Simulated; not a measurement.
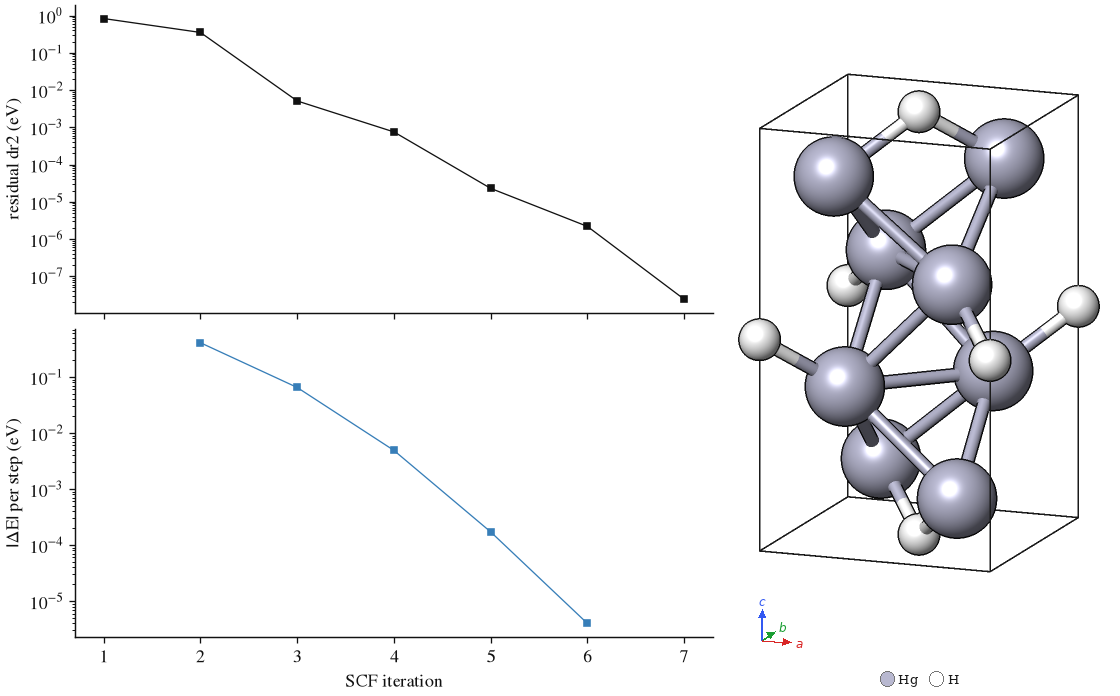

Beside the plot: the structure in its conventional cell.

The plot shows the SCF iterations of a calculation: density residual dr2, step-to-step change of the Harris–Foulkes energy. Energy differences below 3 × 10⁻⁶ eV aren't drawn. The starting density is a sum of atomic densities corrected by a trained network.

Hg4H (5 atoms in the cell), run with an electronic-structure code.

```
crystal:
  lattice:
    - [-1.72174819, 1.72174819, 3.03299751]
    - [1.72174819, -1.72174819, 3.03299751]
    - [1.72174819, 1.72174819, -3.03299751]
  atoms:
    - { symbol: Hg, position: [0.8993069154, 0.3645169631, 1.0000078954] }
    - { symbol: Hg, position: [0.3645090677, 0.89929902, -7.8954e-06] }
    - { symbol: Hg, position: [0.6354830369, 0.6354909323, 0.5347899523] }
    - { symbol: Hg, position: [0.10070098, 0.1006930846, 0.4652100477] }
    - { symbol: H, position: [0.5, 0.5, 0.0] }
basis:
  ecutwfc: 500
kpoints:
  mp_grid: { grid: [8, 8, 8] }
hamiltonian:
  xc: r2scan
scf:
  occupations: { method: gaussian, width: 0.1 }
  max_iter: 100
output:
  forces: true
  eigenvalues: true
  stress: true
```

Command:
```bash
dft run input.yaml --threads 2 --pin off --max-ram 5120MiB --backend cpu --events-out ev --progress --plain --runs-dir out
```

Did the calculation converge?

The run converged; it took 7 iterations. The residual falls at every step.

Is anything amiss with this input?

The input holds a fault (a lattice far too small). The SCF closed all the same, which doesn't make the results meaningful for the real system.

The run behind this (5 atoms in its input) took 6.6 s (wall time) on 2 threads of Intel Xeon Platinum 8488C (Sapphire Rapids), with a peak memory of 0.58 GiB. The host was shared, so the time is rough. The program was a development build.
